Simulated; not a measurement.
**Molecular dynamics, with input and output: CH$_{4}$BrInO (part 1 of 2)**

System: CH$_{4}$BrInO, SMILES [OH][InH][CH2]Br.
Method: RKS r2SCAN-d3bj/def2-SVP.

The geometry comes from this level: PBE0-D4/def2-TZVP. Figures and captions count atoms from 1; the log counts them from 0 in places.

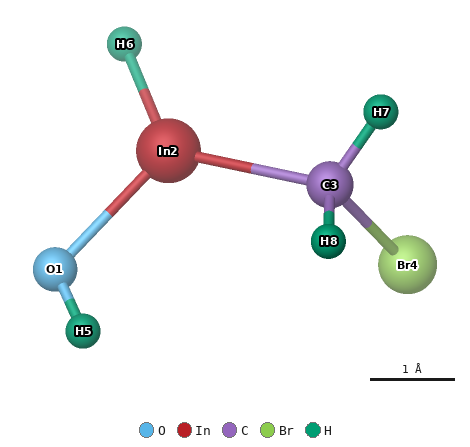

The structure as given in the input (ball-and-stick view, seen at a tilt; atoms are numbered from 1 in the order of the input). Sticks mark near contacts. Bond lengths as drawn: Br–C 1.96 Å, C–H 1.09 Å, C–In 2.16 Å, H–In 1.70 Å, H–O 0.96 Å and In–O 1.99 Å.

Input:
```yaml
crystal:
  periodic: [false, false, false]
  atoms:
    - {symbol: O, position_ang: [-2.058960, 0.986549, 0.155408]}
    - {symbol: In, position_ang: [-0.109368, 0.904477, 0.539772]}
    - {symbol: C, position_ang: [0.827103, -0.938605, -0.082929]}
    - {symbol: Br, position_ang: [1.405675, -0.518817, -1.909798]}
    - {symbol: H, position_ang: [-2.400366, 0.202026, -0.278850]}
    - {symbol: H, position_ang: [0.549382, 2.317247, 1.221019]}
    - {symbol: H, position_ang: [1.723520, -1.220778, 0.462691]}
    - {symbol: H, position_ang: [0.155012, -1.789198, -0.163112]}
basis:
  gaussian: {orbitals: def2-SVP}
hamiltonian: {xc: {name: r2SCAN}, dispersion: d3bj}
md: {timestep: 0.5 fs, n_steps: 30, ensemble: nvt_langevin, temperature: 300, initial_velocities: maxwell_boltzmann, friction: 0.01, seed: 559}
```

Hardware: 4 threads of Intel Xeon @ 2.90GHz, 15 GiB of memory available, shared host.

Command:
```bash
dft run in.yaml --threads 4 --pin off --events-out ev --progress --plain --max-ram 10444MiB
```

What the program printed:
```
Warning: the engine holds no damping parameters fitted to this dispersion correction and functional, so the run takes those fitted to r2scan beside the three-body term, which d3bj leaves out (hamiltonian.dispersion, under Limitations)
Functional definition: r2SCAN
  name "r2SCAN"
  cite "Furness, Kaplan, Ning, Perdew & Sun, J. Phys. Chem. Lett. 11, 8208 (2020) doi:10.1021/acs.jpclett.0c02405"
  cite "Furness, Kaplan, Ning, Perdew & Sun, J. Phys. Chem. Lett. 11, 9248 (2020) doi:10.1021/acs.jpclett.0c03077"
  parent r2scan
  parameter k0 = 0.174
  parameter k1 = 0.065
  parameter a1 = 4.9479
  exchange = r2scan_x(k0 = k0, k1 = k1, a1 = a1)
  correlation = r2scan_c
1194 factors; their error is unknown
mean field evaluation 1: about -78347.2318 eV, gradient 7.2e1 eV
mean field evaluation 2: about -78267.2061 eV, gradient 1.7e2 eV
mean field evaluation 4: about -78357.4147 eV, gradient 1.7e1 eV
mean field evaluation 8: about -78358.1869 eV, gradient 8.0e-2 eV
mean field evaluation 16: about -78358.1175 eV, gradient 1.4e-5 eV
mean field -78358.11745396 eV, -2879.6077033933 hartree, gradient 1.4e-5 eV, S^2 0.000000; 0 other end points of the search recorded, 0 dependent functions left out
the calculation of the forces begins
reference -78358.11746817 eV, -2879.6077039157 hartree; 37, 37 occupied and 69, 69 virtual orbitals, 1194 factors
md step     0: t =     0.00 fs  T =   262.5 K  F+E_penalty+E_count = -78358.16355820 eV  E_kin = 0.271446 eV  (28 SCF iters)
these checks for a lower state are left out or cut short: starts, cluster_reference, orbital_swaps, neighbouring_geometries, increment
1194 factors; their error is unknown
mean field -78358.11651717 eV, -2879.6076689670 hartree, gradient 1.7e-5 eV, S^2 0.000000; 0 other end points of the search recorded, 0 dependent functions left out
the calculation of the forces begins
reference -78358.11653137 eV, -2879.6076694888 hartree; 37, 37 occupied and 69, 69 virtual orbitals, 1194 factors
md step     1: t =     0.50 fs  T =   258.1 K  F+E_penalty+E_count = -78358.16262144 eV  E_kin = 0.266885 eV  (31 SCF iters)
[... from here on the SCF iterations and repeated set-up lines of each step are left out, up to the last step ...]
md step     2: t =     1.00 fs  T =   254.3 K  F+E_penalty+E_count = -78358.15842072 eV  E_kin = 0.262958 eV  (31 SCF iters)
md step     3: t =     1.50 fs  T =   248.3 K  F+E_penalty+E_count = -78358.15337808 eV  E_kin = 0.256804 eV  (31 SCF iters)
md step     4: t =     2.00 fs  T =   242.6 K  F+E_penalty+E_count = -78358.14906304 eV  E_kin = 0.250817 eV  (31 SCF iters)
md step     5: t =     2.50 fs  T =   228.7 K  F+E_penalty+E_count = -78358.14496038 eV  E_kin = 0.236484 eV  (31 SCF iters)
md step     6: t =     3.00 fs  T =   206.4 K  F+E_penalty+E_count = -78358.13953606 eV  E_kin = 0.213422 eV  (31 SCF iters)
md step     7: t =     3.50 fs  T =   202.4 K  F+E_penalty+E_count = -78358.13283329 eV  E_kin = 0.209349 eV  (31 SCF iters)
md step     8: t =     4.00 fs  T =   185.3 K  F+E_penalty+E_count = -78358.12535359 eV  E_kin = 0.191570 eV  (30 SCF iters)
md step     9: t =     4.50 fs  T =   186.8 K  F+E_penalty+E_count = -78358.11944108 eV  E_kin = 0.193196 eV  (31 SCF iters)
md step    10: t =     5.00 fs  T =   178.8 K  F+E_penalty+E_count = -78358.11725217 eV  E_kin = 0.184859 eV  (31 SCF iters)
md step    11: t =     5.50 fs  T =   179.7 K  F+E_penalty+E_count = -78358.11881101 eV  E_kin = 0.185852 eV  (32 SCF iters)
md step    12: t =     6.00 fs  T =   199.5 K  F+E_penalty+E_count = -78358.12298748 eV  E_kin = 0.206290 eV  (31 SCF iters)
md step    13: t =     6.50 fs  T =   211.1 K  F+E_penalty+E_count = -78358.12736272 eV  E_kin = 0.218332 eV  (31 SCF iters)
md step    14: t =     7.00 fs  T =   221.1 K  F+E_penalty+E_count = -78358.12874632 eV  E_kin = 0.228683 eV  (31 SCF iters)
md step    15: t =     7.50 fs  T =   209.9 K  F+E_penalty+E_count = -78358.12537325 eV  E_kin = 0.217030 eV  (31 SCF iters)
md step    16: t =     8.00 fs  T =   210.6 K  F+E_penalty+E_count = -78358.11947235 eV  E_kin = 0.217771 eV  (31 SCF iters)
md step    17: t =     8.50 fs  T =   207.5 K  F+E_penalty+E_count = -78358.11336343 eV  E_kin = 0.214622 eV  (31 SCF iters)
md step    18: t =     9.00 fs  T =   197.8 K  F+E_penalty+E_count = -78358.10804050 eV  E_kin = 0.204518 eV  (29 SCF iters)
md step    19: t =     9.50 fs  T =   194.9 K  F+E_penalty+E_count = -78358.10443606 eV  E_kin = 0.201506 eV  (31 SCF iters)
md step    20: t =    10.00 fs  T =   193.2 K  F+E_penalty+E_count = -78358.10362245 eV  E_kin = 0.199760 eV  (31 SCF iters)
md step    21: t =    10.50 fs  T =   170.4 K  F+E_penalty+E_count = -78358.10564731 eV  E_kin = 0.176226 eV  (31 SCF iters)
md step    22: t =    11.00 fs  T =   166.2 K  F+E_penalty+E_count = -78358.10938556 eV  E_kin = 0.171865 eV  (31 SCF iters)
md step    23: t =    11.50 fs  T =   165.9 K  F+E_penalty+E_count = -78358.11261027 eV  E_kin = 0.171601 eV  (31 SCF iters)
md step    24: t =    12.00 fs  T =   165.7 K  F+E_penalty+E_count = -78358.11227925 eV  E_kin = 0.171361 eV  (31 SCF iters)
md step    25: t =    12.50 fs  T =   161.7 K  F+E_penalty+E_count = -78358.10827664 eV  E_kin = 0.167188 eV  (31 SCF iters)
md step    26: t =    13.00 fs  T =   157.1 K  F+E_penalty+E_count = -78358.10184135 eV  E_kin = 0.162471 eV  (31 SCF iters)
md step    27: t =    13.50 fs  T =   157.8 K  F+E_penalty+E_count = -78358.09423144 eV  E_kin = 0.163165 eV  (31 SCF iters)
md step    28: t =    14.00 fs  T =   153.5 K  F+E_penalty+E_count = -78358.08750999 eV  E_kin = 0.158756 eV  (31 SCF iters)
md step    29: t =    14.50 fs  T =   156.9 K  F+E_penalty+E_count = -78358.08356066 eV  E_kin = 0.162256 eV  (31 SCF iters)
these checks for a lower state are left out or cut short: starts, cluster_reference, orbital_swaps, neighbouring_geometries, increment
1194 factors; their error is unknown
mean field -78358.03634875 eV, -2879.6047228317 hartree, gradient 1.7e-5 eV, S^2 0.000000; 0 other end points of the search recorded, 0 dependent functions left out
the calculation of the forces begins
reference -78358.03636282 eV, -2879.6047233491 hartree; 37, 37 occupied and 69, 69 virtual orbitals, 1194 factors
1194 factors; their error is unknown
mean field evaluation 256: about -78358.1074 eV, gradient 8.2e-2 eV
mean field -78358.03634875 eV, -2879.6047228317 hartree, gradient 1.7e-5 eV, S^2 0.000000; 1 other end points of the search recorded, 0 dependent functions left out
the calculation of the forces begins
reference -78358.03636282 eV, -2879.6047233491 hartree; 37, 37 occupied and 69, 69 virtual orbitals, 1194 factors
md step    30: t =    15.00 fs  T =   158.0 K  F+E_penalty+E_count = -78358.08289114 eV  E_kin = 0.163353 eV  (29 SCF iters)
```

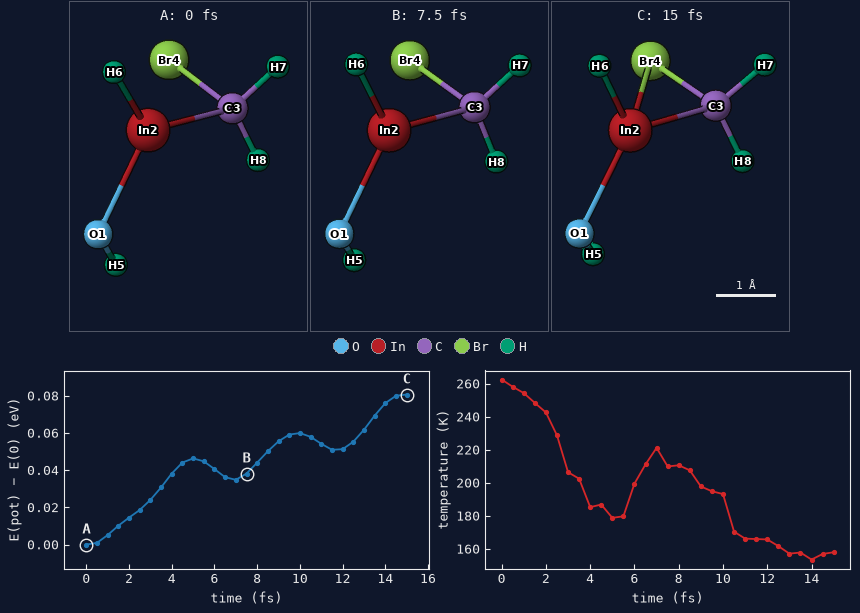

Frames of the molecular dynamics (ball-and-stick, seen at a tilt) above the curves, on which the letters mark them. The trajectory kept here has 31 frames over 15 fs. The temperature starts at 262 K, ranges from 154 to 262 K and averages 177 K over the second half. The potential energy ends 0.081 eV above its first value. After an unweighted best fit of the last frame on the first, the root-mean-square displacement is 0.09 Å, and H5 has moved furthest (0.17 Å).

```
Total energy: -78358.08290522 eV, -2879.6064337505 hartree
Atom 0 at    -2.050892     0.968932     0.116641 Å, force    -0.429886    -0.405747    -0.542715 eV/Å
Atom 1 at    -0.118808     0.868293     0.551909 Å, force     0.664675    -0.073621     0.112977 eV/Å
Atom 2 at     0.872390    -0.950003    -0.113970 Å, force    -0.412683    -1.297266     0.693877 eV/Å
Atom 3 at     1.398499    -0.457894    -1.925372 Å, force     0.094905     0.021532    -0.316168 eV/Å
Atom 4 at    -2.235735     0.247199    -0.516754 Å, force    -0.156551     0.345805     0.350865 eV/Å
Atom 5 at     0.666744     2.197924     1.226364 Å, force     0.056866     0.330195     0.195749 eV/Å
Atom 6 at     1.775688    -1.328649     0.426705 Å, force    -0.449426     0.434332    -0.309631 eV/Å
Atom 7 at     0.141418    -1.809664    -0.169216 Å, force     0.632099     0.644771    -0.184955 eV/Å
Dipole moment:     0.157669    -0.344560     0.203559 e Å
```

Trajectory as extended XYZ (Å, eV, eV/Å), 25 of the 31 frames kept, from step=0 to step=30:
```
8
Properties=species:S:1:pos:R:3:forces:R:3 step=0 time_fs=0.0 energy=-78358.16356 temperature=262.5
O    -2.0590    0.9865    0.1554   -0.2305   0.3596   0.0937
In   -0.1094    0.9045    0.5398    0.2147   0.0778   0.1115
C     0.8271   -0.9386   -0.0829   -0.0044   0.1135  -0.0400
Br    1.4057   -0.5188   -1.9098    0.0717   0.0855  -0.2502
H    -2.4004    0.2020   -0.2788   -0.1373  -0.3042  -0.1591
H     0.5494    2.3172    1.2210    0.0198   0.0850   0.0235
H     1.7235   -1.2208    0.4627    0.2948  -0.1122   0.2171
H     0.1550   -1.7892   -0.1631   -0.2288  -0.3052   0.0035
8
Properties=species:S:1:pos:R:3:forces:R:3 step=1 time_fs=0.5 energy=-78358.16262 temperature=258.1
O    -2.0584    0.9856    0.1540   -0.1145   0.6297   0.2459
In   -0.1096    0.9032    0.5403    0.2885   0.1967   0.1647
C     0.8282   -0.9400   -0.0841    0.0025  -0.0163   0.0210
Br    1.4055   -0.5166   -1.9100    0.0803   0.0904  -0.2585
H    -2.3950    0.2089   -0.2852   -0.2548  -0.5689  -0.3087
H     0.5666    2.3215    1.2239   -0.0486  -0.0394  -0.0339
H     1.7284   -1.2216    0.4647    0.1448  -0.0988   0.1308
H     0.1482   -1.7898   -0.1691   -0.0982  -0.1934   0.0387
8
Properties=species:S:1:pos:R:3:forces:R:3 step=2 time_fs=1.0 energy=-78358.15842 temperature=254.3
O    -2.0577    0.9845    0.1529   -0.0563   0.7846   0.3371
In   -0.1099    0.9019    0.5408    0.3631   0.2996   0.2121
C     0.8294   -0.9414   -0.0852    0.0030  -0.1398   0.0742
Br    1.4052   -0.5143   -1.9102    0.0870   0.0947  -0.2659
H    -2.3895    0.2138   -0.2933   -0.3210  -0.7188  -0.3990
H     0.5831    2.3250    1.2265   -0.1111  -0.1479  -0.0835
H     1.7336   -1.2221    0.4662    0.0034  -0.0882   0.0515
H     0.1416   -1.7906   -0.1747    0.0319  -0.0843   0.0736
8
Properties=species:S:1:pos:R:3:forces:R:3 step=4 time_fs=2.0 energy=-78358.14906 temperature=242.6
O    -2.0555    0.9828    0.1505   -0.1459   0.6774   0.2745
In   -0.1104    0.8994    0.5420    0.5119   0.4497   0.2848
C     0.8316   -0.9446   -0.0872   -0.0225  -0.3394   0.1557
Br    1.4045   -0.5097   -1.9106    0.0976   0.1013  -0.2795
H    -2.3807    0.2178   -0.3154   -0.2666  -0.5994  -0.3379
H     0.6128    2.3298    1.2302   -0.2154  -0.3175  -0.1592
H     1.7431   -1.2227    0.4680   -0.2252  -0.0791  -0.0749
H     0.1301   -1.7931   -0.1847    0.2662   0.1069   0.1366
8
Properties=species:S:1:pos:R:3:forces:R:3 step=5 time_fs=2.5 energy=-78358.14496 temperature=228.7
O    -2.0543    0.9824    0.1493   -0.2772   0.4252   0.1163
In   -0.1105    0.8982    0.5425    0.5732   0.4980   0.3082
C     0.8327   -0.9460   -0.0882   -0.0065  -0.4073   0.1996
Br    1.4043   -0.5073   -1.9107    0.1017   0.1045  -0.2872
H    -2.3781    0.2166   -0.3282   -0.1526  -0.3410  -0.1803
H     0.6252    2.3307    1.2310   -0.2541  -0.3744  -0.1836
H     1.7480   -1.2237    0.4683   -0.3368  -0.0713  -0.1346
H     0.1253   -1.7933   -0.1892    0.3523   0.1663   0.1615
8
Properties=species:S:1:pos:R:3:forces:R:3 step=6 time_fs=3.0 energy=-78358.13954 temperature=206.4
O    -2.0535    0.9820    0.1480   -0.4191   0.1377  -0.0707
In   -0.1107    0.8970    0.5430    0.6232   0.5300   0.3235
C     0.8338   -0.9473   -0.0891    0.0087  -0.4530   0.2319
Br    1.4040   -0.5049   -1.9109    0.1036   0.1078  -0.2958
H    -2.3763    0.2145   -0.3414   -0.0240  -0.0481   0.0069
H     0.6358    2.3303    1.2311   -0.2835  -0.4126  -0.1991
H     1.7526   -1.2252    0.4673   -0.4280  -0.0652  -0.1770
H     0.1209   -1.7925   -0.1929    0.4190   0.2033   0.1804
8
Properties=species:S:1:pos:R:3:forces:R:3 step=8 time_fs=4.0 energy=-78358.12535 temperature=185.3
O    -2.0520    0.9814    0.1457   -0.6726  -0.3882  -0.4325
In   -0.1110    0.8946    0.5439    0.7079   0.5792   0.3458
C     0.8361   -0.9488   -0.0909   -0.0185  -0.4626   0.2397
Br    1.4035   -0.5002   -1.9116    0.1049   0.1114  -0.3087
H    -2.3735    0.2103   -0.3661    0.2069   0.4855   0.3688
H     0.6534    2.3281    1.2307   -0.3285  -0.4636  -0.2185
H     1.7572   -1.2308    0.4622   -0.4817  -0.0688  -0.1878
H     0.1134   -1.7871   -0.1982    0.4816   0.2071   0.1933
```

The run behind this (8 atoms in its input) took 53 s of wall time on 4 threads of Intel Xeon Platinum 8375C. The machine was shared with other jobs. The program was a development build.
